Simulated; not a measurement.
# A ladder of settings on generalised stacking fault on (110) of BePd (80 atoms), part 2 of 3

Aim: see how far forces, energy and pressure of generalised stacking fault on (110) of BePd (80 atoms) move when the settings change, and what each change costs. A setting counts as converged where the r.m.s. difference of forces stays under 1 % of the r.m.s. force.

Kohn-Sham DFT, PBE, PAW (set soft_2), plane waves.

The cell: 40 Be and 40 Pd. The cell is under 6 Å thick along one periodic direction. The host structure and its lattice constant were typed by rule, without a check against the phase diagram.

So far. Step 3 (Support functions low): Forces differ from the reference by 0.62 meV/Å r.m.s., 0.20 % of their size, well within a tolerance of 1 %; the energy by -1.6 meV/atom and the pressure by +0.023 GPa. Step 4 (Functional RPBE): Forces differ from the reference by 6.7 meV/Å r.m.s., 2.2 % of their size; the pressure by +3.8 GPa.

**5. Γ point alone**

Dropping to Γ tests how far the cell itself samples the zone.

This step: Kohn-Sham DFT, PBE, PAW (set soft_2), plane waves.

Contents of input.yaml:

```yaml
crystal:
  lattice:
    - [5.626, 0.0, 0.0]
    - [0.0, 7.95637, 0.0]
    - [2.10975, 0.0, 19.89091]
  atoms:
    [... the 80 atom lines of step 2 ...]
kpoints:
  mp_grid: { grid: [1, 1, 1] }
hamiltonian:
  xc: pbe
scf:
  occupations: { method: methfessel_paxton, width: 0.15 }
output:
  forces: true
  stress: true
  populations: intrinsic
  dos:
    method: { smearing: { sigma: 0.15 } }
    de: 0.1
    projected: { site_lists: { Be: [Be], Pd: [Pd] } }
  eigenvalues: true
```

The run is started by

```
> dft run input.yaml --threads 4 --pin off --max-ram 8192MiB --backend cpu --events-out ev --progress --plain --runs-dir out
```

Numbers of over 12 decimals in the logs are rounded to 6 here.

The program printed:

```text
[...]
Crystal: 80 atoms, lattice volume = 890.368 Å³
Basis set: ecut = 420 eV, 17373 PW (Γ), exchange–correlation on 80×108×270 points (8 copies of the dense FFT grid, shifted against one another)
Bands: 480, of which v1, the nominal top of the filled ones, is band 400 counted from 1 (399 counted from 0)
Symmetry: 1 space group operations
[...]
k-points: 1
[...]
SCF iter   1: F=—  HF=-282646.080876 eV  |F-HF|=—  |Δ(HF+E_count)|=         —  Δρ=1.94e-2  dr2=5.38e0  ethr=1.77e-3  ⟨swp⟩=5.0  Hψ=1705  notcnv=0  defer=10
[...]
SCF iter   9: F=-282645.301249 eV  HF=-282645.301249 eV  |F-HF|=2.37e-8  |Δ(HF+E_count)|=   3.33e-8  S|Δr|=    0.00e0  Δρ=1.28e-6  dr2=2.81e-8  ethr=1.25e-11  ⟨swp⟩=9.0  Hψ=2134  notcnv=0
SCF 1 converged in 9 iterations: F = -282645.301249 eV  dr2 = 2.81e-8
[...]
SCF converged after 9 iterations
[...]
Free energy (F): -282645.301249 eV
[...]
Internal energy: -282645.398975 eV  (E = F + TS)
E sigma→0 (E₀):  -282645.325681 eV
Entropy (-TS):   0.097725 eV (1.222 meV/atom)
Fermi energy:    16.674139 eV
[...]
--- Forces (eV/Å), atoms counted from 1 ---
  atom   1  Be    -0.51450579    -0.03635372    -1.09406307
  atom   2  Pd    -0.06615088    -0.01116539     0.33981489
  atom   3  Be    -0.57931310     0.08890642    -1.47131227
  atom   4  Pd    -0.14270702     0.03740408     0.10572259
  atom   5  Be    -0.38537460    -0.13030449    -1.04205546
  atom   6  Pd    -0.05962281    -0.20513152     0.22623478
  atom   7  Be    -0.55091989    -0.03575033    -1.28328075
  atom   8  Pd    -0.18239940    -0.19171732    -0.01422181
  atom   9  Be     0.55031700     0.05710086     1.23163868
  atom  10  Pd     0.06093744     0.00592761    -0.30508402
  atom  11  Be     0.50335355     0.10287259     1.11172552
  atom  12  Pd    -0.05500215    -0.09564305    -0.28986150
  atom  13  Be     0.08286670     0.00876764     0.33940139
  atom  14  Pd     0.15788681    -0.02672669     0.06700445
[...]
atom  79  Be    -0.21803577    -0.06837225    -0.22379448
  atom  80  Pd     0.29982650     0.09183212    -0.03653039
  max |Σ_I F_I| component: 2.28e-5 eV/Å
--- Stress (GPa, compression-positive) ---
       16.344151      -0.002343       1.347049
       -0.002343      -0.266230       0.026280
        1.347049       0.026280       4.967886
  P = ⅓ Tr σ = 7.0153 GPa (70.153 kbar)
--- Band table (eV) ---
[...]
--- intrinsic populations: 80 sites ---
  site symbol       q [e]
     0     Be      1.2838
     1     Pd     18.8691
     2     Be      1.2010
[...]
79     Pd     18.8543
  spilling = 0.002500 (of n_electrons = 800.000000)
```

Elapsed: 12 s, on 4 threads of Intel Xeon Platinum 8259CL at 2.50GHz (Skylake/Cascade Lake), shared host; peak memory 1.5 GiB; 44 s of CPU time.

Forces differ from the reference by 178 meV/Å r.m.s., 58 % of their size, far over a tolerance of 1 %; the energy by +287 meV/atom and the pressure by +2.8 GPa. The setting is coarser than the default on purpose.

**6. Cutoff 350 eV**

The basis is cut, and this run measures the price in accuracy. It goes from 420 to 350 eV.

input.yaml, the sections that differ from step 5:

```yaml
kpoints:
  mp_grid: { grid: [4, 3, 1] }
output:
  forces: true
  stress: true
  populations: true
  dos:
    method: { smearing: { sigma: 0.08 } }
    de: 0.1
    projected: { site_lists: { Be: [Be], Pd: [Pd] } }
  eigenvalues: true
basis:
  ecutwfc: "350 eV"
# crystal, hamiltonian, scf: as in step 5
```

The program printed:

```text
Warning: basis.ecutwfc = 350 eV is below the records' recommended 420 eV, and the density's cutoff is lower with it unless basis.ecutrho_ratio is high enough to keep the records' density cutoff: compare with a run at a higher cutoff
[...]
Crystal: 80 atoms, lattice volume = 890.368 Å³
Basis set: ecut = 350 eV, 13257 PW (Γ), exchange–correlation on 72×100×250 points (8 copies of the dense FFT grid, shifted against one another)
Bands: 480, of which v1, the nominal top of the filled ones, is band 400 counted from 1 (399 counted from 0)
Symmetry: 1 space group operations
[...]
k-points: 7 of 12 (time reversal used)
[...]
SCF iter   1: F=—  HF=-282667.817946 eV  |F-HF|=—  |Δ(HF+E_count)|=         —  Δρ=3.20e-3  dr2=1.11e-1  ethr=1.77e-3  ⟨swp⟩=5.0  Hψ=12102  notcnv=0  defer=123
[...]
SCF iter   8: F=—  HF=-282667.809682 eV  |F-HF|=—  |Δ(HF+E_count)|=   3.66e-8  S|Δr|=    0.00e0  Δρ=1.31e-6  dr2=1.59e-7  ethr=1.11e-10  ⟨swp⟩=1.9  Hψ=2963  notcnv=0  defer=128
SCF iter   9: F=-282667.809682 eV  HF=-282667.809682 eV  |F-HF|=1.01e-8  |Δ(HF+E_count)|=   2.04e-9  S|Δr|=    0.00e0  Δρ=6.33e-7  dr2=1.07e-8  ethr=1.25e-11  ⟨swp⟩=9.4  Hψ=12718  notcnv=0
SCF 1 converged in 9 iterations: F = -282667.809682 eV  dr2 = 1.07e-8
[...]
SCF converged after 9 iterations
[...]
Free energy (F): -282667.809682 eV
[...]
Internal energy: -282667.768337 eV  (E = F + TS)
E sigma→0 (E₀):  -282667.799346 eV
Entropy (-TS):   -0.041345 eV (-0.517 meV/atom)
Fermi energy:    16.925802 eV
[...]
Σ components = -282667.809682   (vs F -282667.809682, Δ=0.00e0)
--- Forces (eV/Å), atoms counted from 1 ---
  atom   1  Be    -0.63138091    -0.04389207    -1.14951262
  atom   2  Pd     0.60376443    -0.02766156     0.92953541
  atom   3  Be    -0.71516183     0.10516802    -1.48615957
  atom   4  Pd     0.49129959     0.05119128     0.57914910
[...]
atom  80  Pd    -0.36221190     0.10244287    -0.46419549
  max |Σ_I F_I| component: 7.10e-5 eV/Å
--- Stress (GPa, compression-positive) ---
        4.384830       0.004836       1.782410
        0.004836       2.542674       0.016094
        1.782410       0.016094       5.554123
  P = ⅓ Tr σ = 4.1605 GPa (41.605 kbar)
--- Band table (eV; the first three rows and the last of 7) ---
[...]
--- Löwdin populations: 80 sites ---
  site symbol       q [e]
     0     Be      1.4030
     1     Pd     17.6154
     2     Be      1.4046
[...]
79     Pd     17.6132
  spilling = 0.049745 (of n_electrons = 800.000000)
```

Elapsed: 1.9 min, on 4 threads; peak memory 5 GiB.

The program notes that the cutoff lies under the one recommended for these potentials.

Forces differ from the reference by 0.81 meV/Å r.m.s., 0.26 % of their size, well within a tolerance of 1 %; the energy by +5.8 meV/atom and the pressure by -0.043 GPa.

**7. Cutoff 200 eV**

A lower cutoff means fewer plane waves; the question is what that does to the forces. It goes from 420 to 200 eV.

input.yaml, as its differences from that of step 6:

```diff
@@ -18,3 +18,3 @@
   dos:
-    method: { smearing: { sigma: 0.08 } }
+    method: { smearing: { sigma: 0.15 } }
     de: 0.1
@@ -23,2 +23,2 @@
 basis:
-  ecutwfc: "350 eV"
+  ecutwfc: "200 eV"
```

The program printed:

```text
[...]
Crystal: 80 atoms, lattice volume = 890.368 Å³
Basis set: ecut = 200 eV, 5729 PW (Γ), exchange–correlation on 54×80×192 points (8 copies of the dense FFT grid, shifted against one another)
Bands: 480, of which v1, the nominal top of the filled ones, is band 400 counted from 1 (399 counted from 0)
Symmetry: 1 space group operations
[...]
k-points: 7 of 12 (time reversal used)
[...]
SCF iter   1: F=—  HF=-282229.237469 eV  |F-HF|=—  |Δ(HF+E_count)|=         —  Δρ=1.58e-1  dr2=1.35e2  ethr=1.77e-3  ⟨swp⟩=5.1  Hψ=12186  notcnv=0  defer=95
[...]
SCF iter  10: F=-282179.716620 eV  HF=-282179.716620 eV  |F-HF|=1.67e-8  |Δ(HF+E_count)|=   4.42e-7  S|Δr|=    0.00e0  Δρ=1.16e-6  dr2=2.31e-8  ethr=1.25e-11  ⟨swp⟩=9.1  Hψ=17113  notcnv=0
SCF 1 converged in 10 iterations: F = -282179.716620 eV  dr2 = 2.31e-8
[...]
SCF converged after 10 iterations
[...]
Free energy (F): -282179.716620 eV
[...]
Internal energy: -282179.642155 eV  (E = F + TS)
E sigma→0 (E₀):  -282179.698004 eV
Entropy (-TS):   -0.074464 eV (-0.931 meV/atom)
Fermi energy:    16.793218 eV
[...]
--- Forces (eV/Å), atoms counted from 1 ---
  atom   1  Be    -0.59338757    -0.01770317    -1.04414948
  atom   2  Pd     0.32656178     0.01016390     0.82424923
  atom   3  Be    -0.71292351     0.05657111    -1.44476151
  atom   4  Pd     0.12718220    -0.04868418     0.49819369
  atom   5  Be    -0.53577347    -0.06093003    -0.97358444
  atom   6  Pd     0.23642060    -0.00568873     0.69278799
  atom   7  Be    -0.64702962    -0.01967460    -1.26754095
  atom   8  Pd     0.14781795     0.00056777     0.43541701
  atom   9  Be     0.63427433     0.02390215     1.18859760
  atom  10  Pd    -0.02696982    -0.03607652     0.04223729
  atom  11  Be     0.60359112     0.04792941     1.07636830
  atom  12  Pd    -0.01392825     0.03280619     0.04240084
  atom  13  Be     0.09761783    -0.00123954     0.08812076
  atom  14  Pd    -0.02008480     0.03522184     0.01280350
[...]
atom  79  Be    -0.15597233    -0.03355422    -0.04357199
  atom  80  Pd    -0.13961954     0.01346503    -0.45297802
  max |Σ_I F_I| component: 7.87e-4 eV/Å
--- Stress (GPa, compression-positive) ---
        2.890628      -0.014900       1.581230
       -0.014900       2.311598      -0.014177
        1.581230      -0.014177       6.662802
  P = ⅓ Tr σ = 3.9550 GPa (39.550 kbar)
--- Band table (eV; the first three rows and the last of 7) ---
[...]
--- Löwdin populations: 80 sites ---
  site symbol       q [e]
     0     Be      1.3903
     1     Pd     17.6944
     2     Be      1.3917
[...]
79     Pd     17.6943
  spilling = 0.045993 (of n_electrons = 800.000000)
```

Wall time 68 s (4 threads); peak memory 3.6 GiB.

Forces differ from the reference by 98 meV/Å r.m.s., 32 % of their size, far over a tolerance of 1 %; the energy by +6107 meV/atom and the pressure by -0.25 GPa. The setting is coarser than the default on purpose.

**8. All settings compared**

Differences are against the plane-wave reference (Kohn-Sham DFT, PBE, PAW (set soft_2), plane waves), whose r.m.s. force component is 0.307 eV/Å. Energies are set beside the reference only for runs with its functional, potentials and electron count. The program adds a Pulay correction for the finite basis to its stress, so pressure follows the cutoff otherwise than in a code without one. Times are for 4 threads of Intel Xeon Platinum 8259CL at 2.50GHz (Skylake/Cascade Lake), shared host. The reference's time includes the DOS, ELF and grids, which some other runs skip.

| run | Δ force, r.m.s. (meV/Å) | share of r.m.s. force (%) | Δ energy (meV/atom) | Δ pressure (GPa) | cycles | time | host memory (GiB) |
| --- | --- | --- | --- | --- | --- | --- | --- |
| reference | - | - | - | - | 9 | 2.7 min | 4.9 |
| support functions low | 0.625 | 0.203 | -1.60 | 0.0228 | 14 | 3.8 min | 2.9 |
| functional RPBE | 6.70 | 2.18 | - | 3.83 | 8 | 2.4 min | 4.9 |
| Γ point alone | 178 | 58.0 | 287 | 2.81 | 9 | 12 s | 1.5 |
| cutoff 350 eV | 0.805 | 0.262 | 5.79 | -0.043 | 9 | 1.9 min | 5.0 |
| cutoff 200 eV | 98.0 | 31.9 | 6107 | -0.248 | 10 | 68 s | 3.6 |

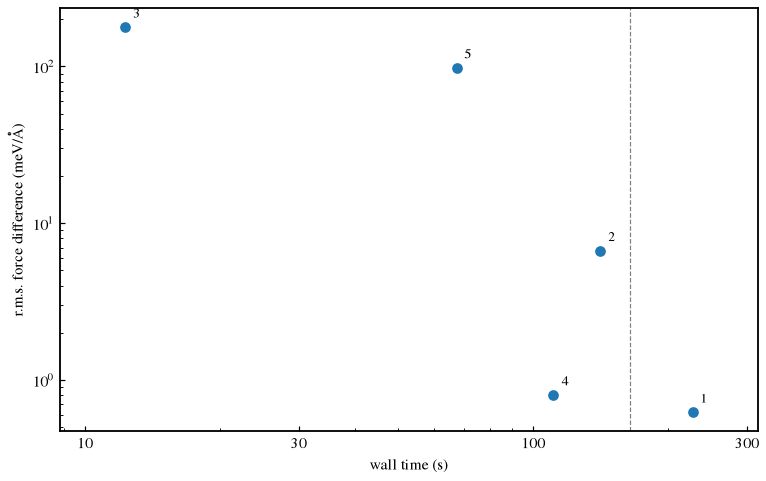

Force difference from the reference against wall time; the dashed line marks the reference's time. Points: 1 support functions low; 2 functional RPBE; 3 Γ point alone; 4 cutoff 350 eV; 5 cutoff 200 eV.

**9. The reference in detail**

With the settings judged, the reference run is read for its physics.

Neighbours are counted within 2.98 Å (Be-Be), 2.72 Å (Be-Pd), 3.16 Å (Pd-Pd), cutoffs set anew for this text.

Length of the force by element and coordination:

```
element  coordination  atoms  mean length of the force (eV/Å)  spread   least   most
     Be           all     40                            0.352   0.520  0.0411   1.65
     Be            13      8                             1.38   0.133    1.21   1.65
     Be            14     32                           0.0945  0.0392  0.0411  0.242
     Pd           all     40                            0.284   0.302  0.0071   1.11
     Pd            13      8                            0.855   0.179   0.596   1.11
     Pd            14     32                            0.141  0.0622  0.0071  0.314
```

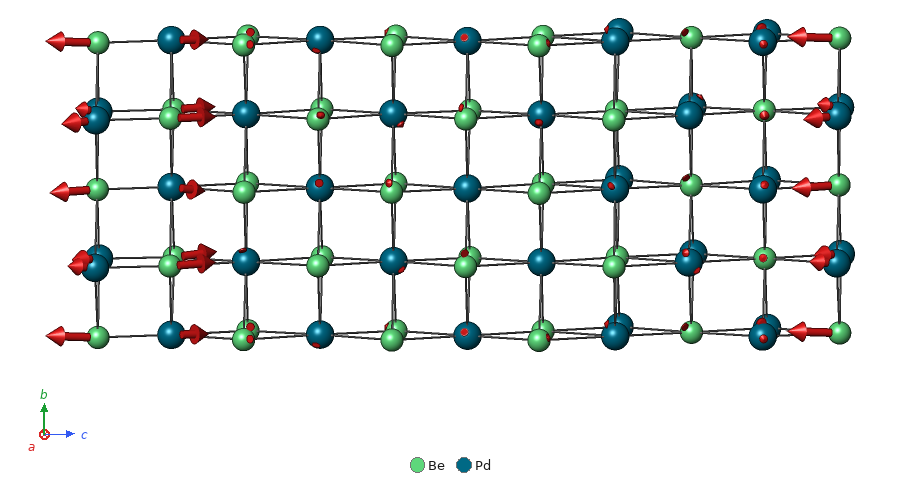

Forces as arrows; the longest in the cell is 1.65 eV/Å. Drawn is a slice 4 Å thick, seen along the normal of the bc plane, with neighbouring cells across it.

States in the cell by windows of 1 eV, zero at the Fermi level; the larger projections on atomic orbitals stand beside the total:

| from (eV) | to (eV) | total | Pd d | Be s |
| --- | --- | --- | --- | --- |
| -10 | -9 | 2.5 | 0.0 | 2.3 |
| -9 | -8 | 8.0 | 0.4 | 6.7 |
| -8 | -7 | 14.2 | 3.2 | 9.2 |
| -7 | -6 | 58.4 | 40.7 | 13.7 |
| -6 | -5 | 88.1 | 78.7 | 3.3 |
| -5 | -4 | 77.8 | 71.2 | 2.3 |
| -4 | -3 | 107.1 | 98.6 | 4.3 |
| -3 | -2 | 87.3 | 74.5 | 6.6 |
| -2 | -1 | 21.5 | 12.4 | 3.7 |
| -1 | 0 | 15.2 | 4.2 | 2.0 |
| 0 | 1 | 28.4 | 5.9 | 1.2 |
| 1 | 2 | 19.3 | 2.3 | 0.9 |
| 2 | 3 | 17.0 | 1.2 | 0.6 |
| 3 | 4 | 10.3 | 0.4 | 0.1 |
| 4 | 5 | 11.6 | 0.5 | 1.7 |

The stored curve holds about 480 of the 800 electrons; the rest, give or take the few that broadening carries across the Fermi level, lie in deeper levels below its range.

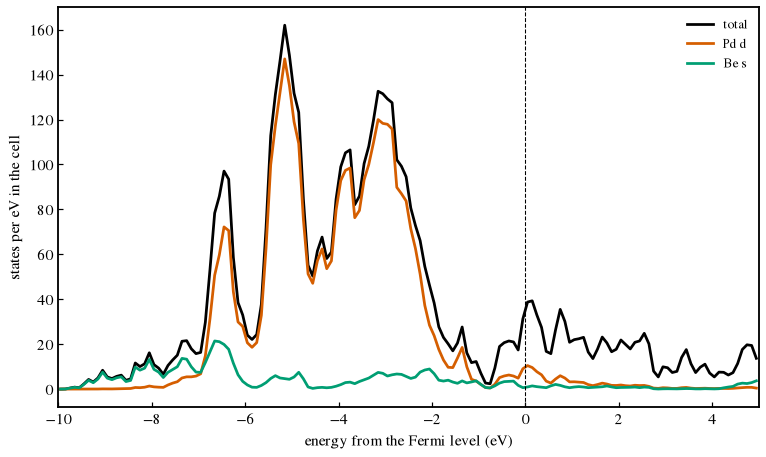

Total and projected density of states, with the broadening of the input.

The levels nearest the highest filled one (over half full), pooled over k-points and spins:

| level less the highest filled one (eV) | occupation |
| --- | --- |
| -0.0166 | 1.19 |
| -0.0152 | 1.17 |
| -0.0079 | 1.09 |
| -0.0078 | 1.09 |
| -0.0016 | 1.02 |
| 0 | 1.00 |
| 0.0064 | 0.93 |
| 0.0127 | 0.86 |
| 0.0158 | 0.826 |
| 0.0162 | 0.821 |
| 0.0221 | 0.757 |
| 0.0223 | 0.753 |

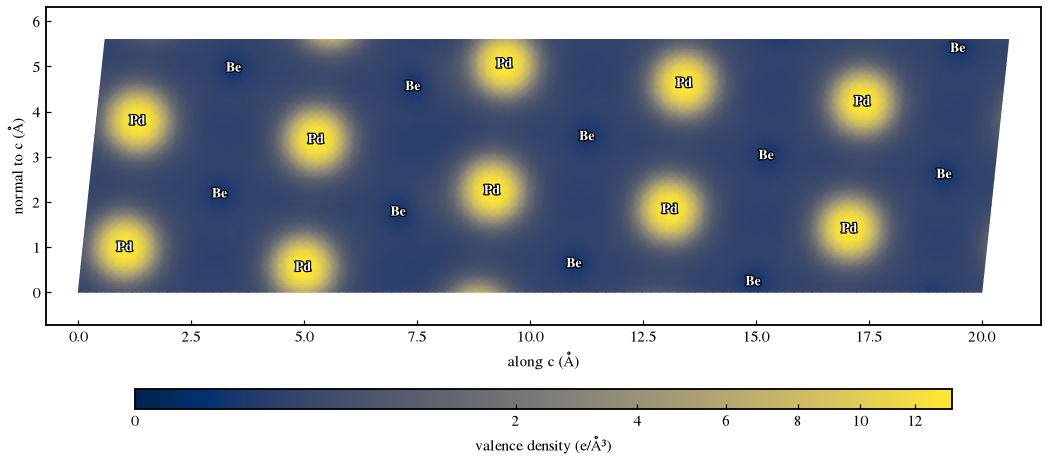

Valence density in the ca plane at fractional y = 0.000, with atoms of Be and Pd within 0.2 Å of it. It is the smooth field of the valence electrons, not physical close to the nuclei. The map starts off the cell's origin, so that atoms lie inside it. The colour scale is stretched toward low values.

[end of part 2 of 3]

[Logs are printed without paths, hosts, clocks, repeated set-up lines and the standing remarks that a program may print on its own settings, such as how far it seeks lower states.]

[Hosts, paths, dates, database ids (printed as entryN), source tags and the programs' standing remarks are cut or masked in the printed files.]
